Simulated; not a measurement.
# MgCd2Se3: what a guessed cell relaxes into, part 2 of 3

Aim: relax a trial structure of MgCd2Se3 and see where it ends.

DFT PBE, scalar-relativistic, plane waves, PAW. Earlier steps stand in the parts before.

### Step 3. Coarse relaxation

Contents of input.yaml:

```yaml
crystal:
  lattice:
    - [4.13302156, 0.0, 0.0]
    - [-2.06651078, 3.57930166, 0.0]
    - [0.0, 0.0, 10.12379391]
  atoms:
    - { symbol: Mg, position: [0.0, 0.0, 0.5] }
    - { symbol: Cd, position: [0.33333333, 0.66666667, 0.16666667] }
    - { symbol: Cd, position: [0.66666667, 0.33333333, 0.83333333] }
    - { symbol: Se, position: [0.66666667, 0.33333333, 0.33333333] }
    - { symbol: Se, position: [0.33333333, 0.66666667, 0.66666667] }
    - { symbol: Se, position: [0.0, 0.0, 0.0] }
basis:
  ecutwfc: 420
kpoints:
  mp_grid: { grid: [6, 6, 2] }
hamiltonian:
  xc: pbe
scf:
  occupations: { method: gaussian, width: 0.1 }
  lower_state_search: "off"
output:
  forces: true
  stress: true
  eigenvalues: true
relax:
  adjacent_minimum: "off"
  f_tol: 0.04
  max_steps: 70
  cell: { stress_tol: 0.4 }
```

On the command line:

```
> dft run input.yaml --threads 1 --pin off --max-ram 2560MiB --backend cpu --events-out ev --progress --plain --runs-dir out
```

What it wrote:

```text
Warning: RAYON_NUM_THREADS=1 ignored (pool sized by the plan → 1); use --threads N
Engine: dft, x86_64-unknown-linux-gnu
Pseudopotentials: kind: paw
Pseudopotential: Mg, paw, valence charge 10, recommended cutoff 420 eV (normal), Mg.paw
Pseudopotential: Cd, paw, valence charge 20, recommended cutoff 420 eV (normal), Cd.paw
Pseudopotential: Se, paw, valence charge 16, recommended cutoff 420 eV (normal), Se.paw
Functional definition: PBE
  parameter kappa = 0.804
  parameter beta = 0.06672455060314922
  exchange = pbe_x(kappa = kappa, mu = beta*pi^2/3)
  correlation = pbe_c(beta = beta)
Crystal: 6 atoms, lattice volume = 149.765 Å³
Basis set: ecut = 420 eV, 2877 PW (Γ), exchange–correlation on 60×60×144 points (8 copies of the dense FFT grid, shifted against one another)
Bands: 59, of which v1, the nominal top of the filled ones, is band 49 counted from 1 (48 counted from 0)
Symmetry: 12 space group operations
Space group: P-3m1 (ITA 164), of the structure as read, at distance tolerance 5.3e-5 Å
k-points: 14 of 72
Non-local potential: Mg, projectors of the file, l = 0: 3, l = 1: 2, l = 2: 1
Non-local potential: Cd, projectors of the file, l = 0: 3, l = 1: 2, l = 2: 2, l = 3: 1
Non-local potential: Se, projectors of the file, l = 0: 2, l = 1: 2, l = 2: 3, l = 3: 1
PAW form: soft (Blöchl's): semilocal exchange-correlation on the pseudo side does not see the compensation charge
PAW one-centre angular grid: Mg, 110 points (default); XC on 64 Gauss nodes
PAW one-centre angular grid: Cd, 590 points (default); XC on 64 Gauss nodes
PAW one-centre angular grid: Se, 590 points (default); XC on 64 Gauss nodes
Initial density: superposition of atomic densities (neutral atoms: chi_scale 0, normalization atom), corrected by the library's trained network
Initial wavefunctions: pseudopotential atomic-orbital guess
Functional: x = pbe(κ = 0.804, μ = 0.2195149727645171), c = pbe(β = 0.06672455060314922)
SCF iter   1: F=—  HF=-34844.040487 eV  |F-HF|=—  |Δ(HF+E_count)|=         —  Δρ=7.08e-4  dr2=8.29e-4  ethr=1.77e-3  ⟨swp⟩=5.9  Hψ=2832  notcnv=0  defer=8
preconditioner: auto → LDOS  [insulator: Δε(μ)=0.174 eV  Ē_g=11.111 eV  σ=0.100 eV  W_gap=0.74  n_scr=38 (ndim 8)  ℏωp=20.1 eV  f_vac=0.032  D(μ)=0.88/eV (n_scr^D=2)  ε∞_Penn≈4.3  β→1.0]
SCF iter   2: F=—  HF=-34844.041851 eV  |F-HF|=—  |Δ(HF+E_count)|=   1.36e-3  Δρ=3.01e-4  dr2=1.81e-4  ethr=8.46e-7  ⟨swp⟩=2.6  Hψ=1668  notcnv=0  defer=13
SCF iter   3: F=—  HF=-34844.041812 eV  |F-HF|=—  |Δ(HF+E_count)|=   3.94e-5  Δρ=1.15e-4  dr2=4.94e-5  ethr=1.85e-7  ⟨swp⟩=2.0  Hψ=1431  notcnv=0  defer=13
SCF iter   4: F=—  HF=-34844.041771 eV  |F-HF|=—  |Δ(HF+E_count)|=   4.12e-5  Δρ=3.08e-5  dr2=1.92e-6  ethr=5.04e-8  ⟨swp⟩=2.3  Hψ=1078  notcnv=0  defer=13
SCF iter   5: F=—  HF=-34844.041770 eV  |F-HF|=—  |Δ(HF+E_count)|=   5.65e-7  Δρ=6.24e-6  dr2=1.02e-7  ethr=1.96e-9  ⟨swp⟩=2.0  Hψ=1430  notcnv=0  defer=13
SCF iter   6: F=-34844.041770 eV  HF=-34844.041770 eV  |F-HF|=1.24e-9  |Δ(HF+E_count)|=   5.82e-9  Δρ=1.68e-6  dr2=3.43e-9  ethr=1.02e-10  ⟨swp⟩=8.9  Hψ=3409  notcnv=0
SCF 1 converged in 6 iterations: F = -34844.041770 eV  dr2 = 3.43e-9
relax step   1: F+E_penalty+E_count = -34844.04176995 eV  Δ(F+E_penalty+E_count) = +0.000e0 eV  max|allowed force component| = 3.420e-1 eV/Å  Δτ_max = 0.0000 Å  P = -4.397 GPa  Ω = 149.765 Å³  (6 SCF iters, dr2 threshold 1.00e-7 eV, accepted)
Crystal: 6 atoms, lattice volume = 130.422 Å³
Basis set: ecut = 420 eV, 2577 PW (Γ), exchange–correlation on 60×60×144 points (8 copies of the dense FFT grid, shifted against one another)
Initial density: handed on by an earlier stage of this run
Initial wavefunctions: those handed on with the density
iter 1 solved again at ethr=1.40e-4 eV; its pass at ethr=3.10e-3 eV (dr2=1.37e-1 eV) is discarded
SCF iter   1: F=—  HF=-34844.258197 eV  |F-HF|=—  |Δ(HF+E_count)|=         —  Δρ=1.18e-2  dr2=1.37e-1  ethr=1.40e-4  ⟨swp⟩=1.8  Hψ=4143  notcnv=0
preconditioner: auto → Kerker (q_TF=auto, 2.601 Å⁻¹)  [metal: Δε(μ)=0.090 eV  Ē_g=11.766 eV  σ=0.100 eV  W_gap=0.43  n_scr=36 (ndim 8)  ℏωp=21.6 eV  f_vac=0.009  D(μ)=1.32/eV (n_scr^D=4)]
SCF iter   2: F=—  HF=-34844.214964 eV  |F-HF|=—  |Δ(HF+E_count)|=   4.32e-2  Δρ=6.23e-3  dr2=3.92e-2  ethr=1.40e-4  ⟨swp⟩=2.9  Hψ=1345  notcnv=0
preconditioner: auto → Resta (q_TF=auto, 2.601 Å⁻¹)  ε∞=4.4  [insulator: Δε(μ)=0.128 eV  Ē_g=11.737 eV  σ=0.100 eV  W_gap=0.60  n_scr=36 (ndim 8)  ℏωp=21.6 eV  f_vac=0.009  D(μ)=1.06/eV (n_scr^D=2)  ε∞_Penn≈4.4]
SCF iter   3: F=—  HF=-34844.202024 eV  |F-HF|=—  |Δ(HF+E_count)|=   1.29e-2  Δρ=1.16e-3  dr2=2.51e-3  ethr=4.00e-5  ⟨swp⟩=2.0  Hψ=1456  notcnv=0
SCF iter   4: F=—  HF=-34844.201921 eV  |F-HF|=—  |Δ(HF+E_count)|=   1.03e-4  Δρ=5.42e-4  dr2=4.08e-4  ethr=2.56e-6  ⟨swp⟩=2.0  Hψ=1315  notcnv=0
SCF iter   5: F=—  HF=-34844.201843 eV  |F-HF|=—  |Δ(HF+E_count)|=   7.82e-5  Δρ=1.35e-4  dr2=2.72e-5  ethr=4.17e-7  ⟨swp⟩=2.0  Hψ=1395  notcnv=0
SCF iter   6: F=—  HF=-34844.201855 eV  |F-HF|=—  |Δ(HF+E_count)|=   1.22e-5  Δρ=6.57e-5  dr2=5.17e-6  ethr=2.78e-8  ⟨swp⟩=2.0  Hψ=1479  notcnv=0
SCF iter   7: F=-34844.201855 eV  HF=-34844.201855 eV  |F-HF|=2.68e-7  |Δ(HF+E_count)|=   4.09e-7  Δρ=1.75e-5  dr2=2.54e-7  ethr=6.12e-10  ⟨swp⟩=4.2  Hψ=3639  notcnv=0
SCF 2 converged in 7 iterations: F = -34844.201855 eV  dr2 = 2.54e-7
relax step   2: F+E_penalty+E_count = -34844.20185525 eV  Δ(F+E_penalty+E_count) = -1.601e-1 eV  max|allowed force component| = 2.898e-1 eV/Å  Δτ_max = 0.1521 Å  P = +2.987 GPa  Ω = 130.422 Å³  energy of the carried Pulay correction = +3.466e-3 eV  (7 SCF iters, dr2 threshold 6.00e-7 eV, accepted)
Crystal: 6 atoms, lattice volume = 137.352 Å³
Basis set: ecut = 420 eV, 2685 PW (Γ), exchange–correlation on 60×60×144 points (8 copies of the dense FFT grid, shifted against one another)
iter 1 solved again at ethr=5.01e-5 eV; its pass at ethr=3.10e-3 eV (dr2=4.91e-2 eV) is discarded
SCF iter   1: F=—  HF=-34844.292248 eV  |F-HF|=—  |Δ(HF+E_count)|=         —  Δρ=7.17e-3  dr2=4.87e-2  ethr=5.01e-5  ⟨swp⟩=1.7  Hψ=3530  notcnv=0
preconditioner: auto → LDOS  [insulator: Δε(μ)=0.222 eV  Ē_g=11.496 eV  σ=0.100 eV  W_gap=0.87  n_scr=38 (ndim 8)  ℏωp=21.0 eV  f_vac=0.022  D(μ)=0.46/eV (n_scr^D=2)  ε∞_Penn≈4.3  β→1.0]
SCF iter   2: F=—  HF=-34844.288677 eV  |F-HF|=—  |Δ(HF+E_count)|=   3.57e-3  Δρ=4.80e-3  dr2=4.30e-2  ethr=4.97e-5  ⟨swp⟩=2.1  Hψ=1612  notcnv=0
SCF iter   3: F=—  HF=-34844.274316 eV  |F-HF|=—  |Δ(HF+E_count)|=   1.44e-2  Δρ=6.00e-4  dr2=1.27e-3  ethr=4.38e-5  ⟨swp⟩=2.0  Hψ=1253  notcnv=0
SCF iter   4: F=—  HF=-34844.274123 eV  |F-HF|=—  |Δ(HF+E_count)|=   1.93e-4  Δρ=1.97e-4  dr2=9.77e-5  ethr=1.30e-6  ⟨swp⟩=2.9  Hψ=1450  notcnv=0
SCF iter   5: F=—  HF=-34844.274120 eV  |F-HF|=—  |Δ(HF+E_count)|=   3.03e-6  Δρ=6.56e-5  dr2=5.14e-6  ethr=9.97e-8  ⟨swp⟩=2.0  Hψ=1061  notcnv=0
SCF iter   6: F=-34844.274120 eV  HF=-34844.274120 eV  |F-HF|=8.14e-8  |Δ(HF+E_count)|=   1.74e-8  Δρ=1.57e-5  dr2=2.45e-7  ethr=6.12e-10  ⟨swp⟩=8.0  Hψ=3788  notcnv=0
SCF 3 converged in 6 iterations: F = -34844.274120 eV  dr2 = 2.45e-7
relax step   3: F+E_penalty+E_count = -34844.27412028 eV  Δ(F+E_penalty+E_count) = -7.227e-2 eV  max|allowed force component| = 8.393e-2 eV/Å  Δτ_max = 0.0799 Å  P = -0.340 GPa  Ω = 137.352 Å³  energy of the carried Pulay correction = +2.131e-3 eV  (6 SCF iters, dr2 threshold 6.00e-7 eV, accepted)
Crystal: 6 atoms, lattice volume = 136.789 Å³
iter 1 solved again at ethr=4.14e-6 eV; its pass at ethr=3.10e-3 eV (dr2=4.06e-3 eV) is discarded
SCF iter   1: F=—  HF=-34844.279377 eV  |F-HF|=—  |Δ(HF+E_count)|=         —  Δρ=2.19e-3  dr2=4.33e-3  ethr=4.14e-6  ⟨swp⟩=2.1  Hψ=3030  notcnv=0
preconditioner: auto → LDOS  [insulator: Δε(μ)=0.180 eV  Ē_g=11.521 eV  σ=0.100 eV  W_gap=0.78  n_scr=38 (ndim 8)  ℏωp=21.1 eV  f_vac=0.018  D(μ)=0.71/eV (n_scr^D=2)  ε∞_Penn≈4.3  β→1.0]
SCF iter   2: F=—  HF=-34844.279318 eV  |F-HF|=—  |Δ(HF+E_count)|=   5.86e-5  Δρ=1.55e-3  dr2=4.56e-3  ethr=4.14e-6  ⟨swp⟩=2.0  Hψ=1568  notcnv=0
SCF iter   3: F=—  HF=-34844.277790 eV  |F-HF|=—  |Δ(HF+E_count)|=   1.53e-3  Δρ=1.81e-4  dr2=1.05e-4  ethr=4.14e-6  ⟨swp⟩=2.0  Hψ=1107  notcnv=0
SCF iter   4: F=—  HF=-34844.277789 eV  |F-HF|=—  |Δ(HF+E_count)|=   8.12e-7  Δρ=6.44e-5  dr2=9.61e-6  ethr=1.07e-7  ⟨swp⟩=2.0  Hψ=1049  notcnv=0
SCF iter   5: F=-34844.277788 eV  HF=-34844.277788 eV  |F-HF|=8.15e-9  |Δ(HF+E_count)|=   9.00e-7  Δρ=1.83e-5  dr2=2.95e-7  ethr=4.49e-10  ⟨swp⟩=4.4  Hψ=3647  notcnv=0
SCF 4 converged in 5 iterations: F = -34844.277788 eV  dr2 = 2.95e-7
relax step   4: F+E_penalty+E_count = -34844.27778815 eV  Δ(F+E_penalty+E_count) = -3.668e-3 eV  max|allowed force component| = 2.311e-2 eV/Å  Δτ_max = 0.0224 Å  P = -0.138 GPa  Ω = 136.789 Å³  energy of the carried Pulay correction = +2.235e-3 eV  (5 SCF iters, dr2 threshold 4.40e-7 eV, accepted)
Basis set: ecut = 420 eV, 2685 PW (Γ), exchange–correlation on 54×54×144 points (8 copies of the dense FFT grid, shifted against one another)
Initial wavefunctions: pseudopotential atomic-orbital guess (no wavefunctions were taken with the density)
iter 1 solved again at ethr=6.79e-8 eV; its pass at ethr=3.10e-3 eV (dr2=6.65e-5 eV) is discarded
SCF iter   1: F=—  HF=-34844.275386 eV  |F-HF|=—  |Δ(HF+E_count)|=         —  Δρ=1.62e-4  dr2=5.89e-6  ethr=6.79e-8  ⟨swp⟩=3.0  Hψ=4770  notcnv=0
preconditioner: auto → LDOS  [insulator: Δε(μ)=0.183 eV  Ē_g=11.518 eV  σ=0.100 eV  W_gap=0.78  n_scr=38 (ndim 8)  ℏωp=21.1 eV  f_vac=0.018  D(μ)=0.69/eV (n_scr^D=2)  ε∞_Penn≈4.3  β→1.0]
SCF iter   2: F=—  HF=-34844.275421 eV  |F-HF|=—  |Δ(HF+E_count)|=   3.56e-5  Δρ=8.07e-5  dr2=5.31e-6  ethr=6.01e-9  ⟨swp⟩=2.0  Hψ=1513  notcnv=0
SCF iter   3: F=—  HF=-34844.275419 eV  |F-HF|=—  |Δ(HF+E_count)|=   2.28e-6  Δρ=3.08e-5  dr2=8.83e-7  ethr=5.42e-9  ⟨swp⟩=2.0  Hψ=1512  notcnv=0
SCF iter   4: F=—  HF=-34844.275419 eV  |F-HF|=—  |Δ(HF+E_count)|=   3.37e-7  Δρ=5.63e-6  dr2=2.94e-8  ethr=9.01e-10  ⟨swp⟩=2.0  Hψ=1345  notcnv=0
SCF iter   5: F=-34844.275419 eV  HF=-34844.275419 eV  |F-HF|=4.07e-10  |Δ(HF+E_count)|=   1.22e-8  Δρ=9.82e-7  dr2=8.09e-10  ethr=3.92e-12  ⟨swp⟩=3.8  Hψ=3250  notcnv=0
SCF 5 converged in 5 iterations: F = -34844.275419 eV  dr2 = 8.09e-10
relax step   5: F+E_penalty+E_count = -34844.27541853 eV  Δ(F+E_penalty+E_count) = +2.370e-3 eV  max|allowed force component| = 2.276e-2 eV/Å  Δτ_max = 0.0000 Å  P = -0.137 GPa  Ω = 136.789 Å³  stress off target by 1.47e-1 GPa  SCF on the basis re-selected at this cell (its energy is not comparable with the rows above)  (5 SCF iters)
basis re-selected at this cell: Δ(F+E_penalty+E_count) = +2.370e-3 eV, ΔP = +0.001 GPa vs the last step (what re-selecting the basis moved, of the pressure what is left beyond the Pulay correction that the steps carried, after the strain that the cell walked since its last selection, with what the two solves' SCF thresholds leave and, on support functions, any second-order correction that the steps lacked; it is no measure of the basis error at this ecutwfc). The dense FFT grid was sized anew with the basis: this SCF ran on 27×27×72 points, the steps before it on 30×30×72, so part of this shift can come from that change (see relax.cell in the input reference). This SCF's stress stands 1.47e-1 GPa from its target on what of the cell is left free (relax.cell.stress_tol is 4.00e-1 GPa) and its largest allowed force component is 2.28e-2 eV/Å (relax.f_tol is 4.00e-2 eV/Å): within both
SCF converged after 5 iterations
Free energy (F): -34844.275419 eV
Harris-Foulkes:  -34844.275419 eV  (|F-HF|=4.07e-10)
Internal energy: -34844.271945 eV  (E = F + TS)
E sigma→0 (E₀):  -34844.273682 eV
Entropy (-TS):   -0.003474 eV (-0.579 meV/atom)
Fermi energy:    9.308400 eV
--- Per-component energies (eV) ---
  E_band       = -2329.565206
  E_kinetic    = 1442.180537
  E_local      = -15260.363723  (includes V_loc(G=0)·N_el)
  E_nonlocal   = -1624.392100
  E_hartree    = 7171.757237
  E_xc         = -695.507621
  E_vxc        = -775.837659  (∫ρ·V_xc dr)
  E_paw        = -14194.731925  (= ΣΔE_a)
  E_vpaw       = -454.662587  (= ΣTr[D̂ρ^β])
  E_aug_tail   = -0.001694  (compensation charges beyond the density's cutoff)
  E_ewald      = -11683.212655
  E_smearing   = -0.003474  (= −TS)
  E_closure    = 0.000000  (closes the sum)
  Σ components = -34844.275419   (vs F -34844.275419, Δ=0.00e0)
--- Forces (eV/Å), atoms counted from 1 ---
  atom   1  Mg     0.00000000     0.00000000     0.00000000
  atom   2  Cd     0.00000000    -0.00000000    -0.02276147
  atom   3  Cd     0.00000000     0.00000000     0.02276147
  atom   4  Se     0.00000000    -0.00000000    -0.00141897
  atom   5  Se    -0.00000000     0.00000000     0.00141897
  atom   6  Se     0.00000000     0.00000000     0.00000000
  max |Σ_I F_I| component: 2.31e-18 eV/Å
--- Stress (GPa, compression-positive) ---
       -0.146895      -0.000000      -0.000000
       -0.000000      -0.146895      -0.000000
       -0.000000      -0.000000      -0.118429
  P = ⅓ Tr σ = -0.1374 GPa (-1.374 kbar)
--- Band table (eV; the first three rows and the last of 14) ---
  k-point 0: bands = ["-92.6508", "-92.6508", "-66.4114", "-53.7234", "-53.7234", "-53.7234", "-53.7234", "-53.7206", "-53.7203", "-37.4241", "-37.4241", "-37.4236", "-37.4169", "-37.4169", "-37.2745", "-37.2745", "-37.2745", "-37.2745", "-37.2707", "-37.2707", "-37.2701", "-37.2701", "-37.2700", "-37.2700", "-33.1704", "-33.1616", "-33.1616", "-3.6300", "-3.0059", "-2.9003", "1.1895", "1.1895", "1.2824", "1.2959", "1.2959", "1.3330", "1.4030", "1.4030", "1.4687", "1.4687", "4.9555", "5.1606", "8.6221", "8.6221", "8.7849", "8.7849", "8.7927", "9.1888", "9.1888", "9.9692", "12.5388", "12.6049", "15.2261", "15.2261", "15.3475", "15.3926", "15.3926", "16.3218", "17.2496"]
  k-point 1: bands = ["-92.6508", "-92.6508", "-66.4114", "-53.7234", "-53.7234", "-53.7234", "-53.7234", "-53.7206", "-53.7203", "-37.4241", "-37.4241", "-37.4236", "-37.4169", "-37.4169", "-37.2745", "-37.2745", "-37.2745", "-37.2745", "-37.2707", "-37.2707", "-37.2701", "-37.2701", "-37.2700", "-37.2700", "-33.1704", "-33.1616", "-33.1616", "-3.4302", "-3.4268", "-2.6635", "1.1886", "1.1886", "1.2597", "1.2968", "1.2968", "1.3435", "1.4031", "1.4031", "1.4685", "1.4685", "4.3160", "6.8333", "6.9926", "8.5461", "8.5461", "8.9310", "8.9310", "9.1206", "9.1206", "11.5547", "11.8738", "12.4752", "14.7146", "14.7146", "15.4418", "16.1783", "16.5351", "16.5351", "16.8891"]
  k-point 2: bands = ["-92.6508", "-92.6508", "-66.4114", "-53.7236", "-53.7235", "-53.7235", "-53.7234", "-53.7206", "-53.7203", "-37.4241", "-37.4241", "-37.4236", "-37.4169", "-37.4168", "-37.2745", "-37.2745", "-37.2744", "-37.2744", "-37.2707", "-37.2706", "-37.2701", "-37.2701", "-37.2700", "-37.2699", "-33.1703", "-33.1620", "-33.1617", "-3.4520", "-2.9430", "-2.8058", "1.2152", "1.2467", "1.2695", "1.3152", "1.3250", "1.3610", "1.3987", "1.4136", "1.4764", "1.4835", "5.0648", "5.3790", "7.1733", "7.4836", "8.1290", "8.1686", "8.6667", "8.9086", "9.0760", "11.5590", "12.5445", "13.6461", "14.1595", "14.5145", "15.3346", "15.9433", "16.3926", "16.4997", "16.6731"]
  k-point 13: bands = ["-92.6508", "-92.6508", "-66.4113", "-53.7239", "-53.7239", "-53.7239", "-53.7238", "-53.7204", "-53.7204", "-37.4241", "-37.4241", "-37.4235", "-37.4167", "-37.4167", "-37.2745", "-37.2745", "-37.2745", "-37.2744", "-37.2705", "-37.2705", "-37.2700", "-37.2699", "-37.2699", "-37.2699", "-33.1700", "-33.1627", "-33.1627", "-2.7201", "-2.5744", "-2.5744", "1.2236", "1.3335", "1.3335", "1.3713", "1.4123", "1.4866", "1.4866", "1.4972", "1.4972", "1.7270", "5.0407", "5.0407", "5.4221", "6.5683", "6.5683", "6.8279", "7.4965", "7.4965", "7.7607", "12.2366", "12.2366", "13.6591", "14.4686", "14.6139", "14.6139", "16.7075", "16.7704", "16.7704", "17.2341"]
--- Relaxed structure (4 steps of the walk, 4 accepted, 1 SCFs on fresh bases) ---
  F+E_penalty+E_count = -34844.27541853 eV   max|allowed force component| = 2.276e-2 eV/Å   (the final SCF, on the basis selected at the relaxed cell)
  cell:  # Å, volume = 136.7885 Å³
    - [4.012077680229613, -3.997058141778553e-33, -1.8357378680858072e-17]
    - [-2.0060388401148064, 3.4745611930353837, 9.178689340429036e-18]
    - [-4.4966210781560995e-17, 6.363989397511794e-33, 9.812515265014873]
  atoms:
    - { symbol: Mg, position: [7.703719777548943e-34, 2.0065684392685977e-34, 0.5000000000000001] }
    - { symbol: Cd, position: [0.3333333333333333, 0.6666666666666666, 0.17073308004067878] }
    - { symbol: Cd, position: [0.6666666666666665, 0.3333333333333333, 0.8292669199593213] }
    - { symbol: Se, position: [0.6666666666666665, 0.3333333333333333, 0.34248466173219216] }
    - { symbol: Se, position: [0.3333333333333333, 0.6666666666666666, 0.6575153382678081] }
    - { symbol: Se, position: [2.041970083807618e-34, 4.596050615084506e-35, 6.854045000909377e-19] }
```

Run time: 24 s. Hardware: 1 thread of AMD EPYC 7R43 (Zen 3), shared host; peak memory 0.53 GiB.

The steps of the relaxation:

```csv
step,E - E(step 1) (eV/cell),largest force component (eV/Å),pressure (GPa),volume (Å³)
1,0.0000,0.3420,-4.40,149.76
2,-0.1601,0.2898,2.99,130.42
3,-0.2323,0.0839,-0.34,137.35
4,-0.2360,0.0231,-0.14,136.79
5,-0.2336,0.0228,-0.14,136.79
```

Step 1 is the start. Step 5 repeats the geometry before it on a plane-wave basis chosen anew for that cell, so its energy need not be comparable with the rows above.

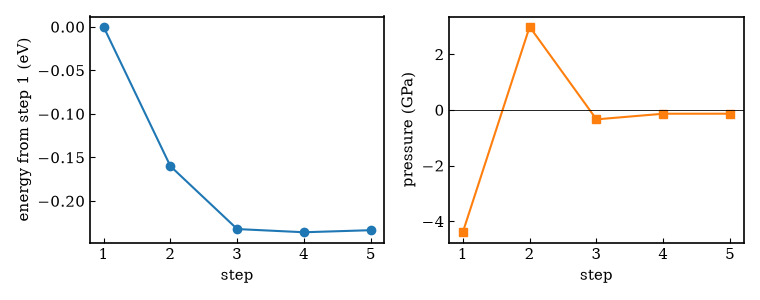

Energy and pressure along the relaxation.

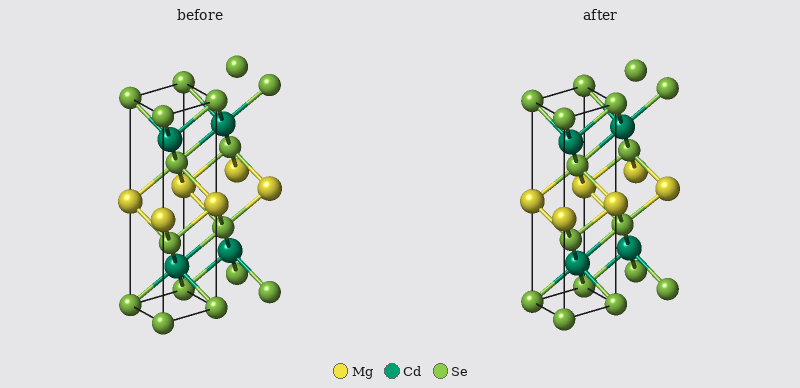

The structure before (left) and after (right) the relaxation, drawn at the same scale.

|  | before | after | change |
| --- | --- | --- | --- |
| a (Å) | 4.133 | 4.012 | -2.9 % |
| b (Å) | 4.133 | 4.012 | -2.9 % |
| c (Å) | 10.124 | 9.813 | -3.1 % |
| volume (Å³/atom) | 24.96 | 22.80 | -8.7 % |
| shortest distance (Å) | 2.922 | 2.785 | -4.7 % |
| space group (0.01 Å) | P-3m1 | P-3m1 | same |

Forces and stress were held to the start's 12 operations: a distortion of lower symmetry was not tested.

[end of part 2 of 3]
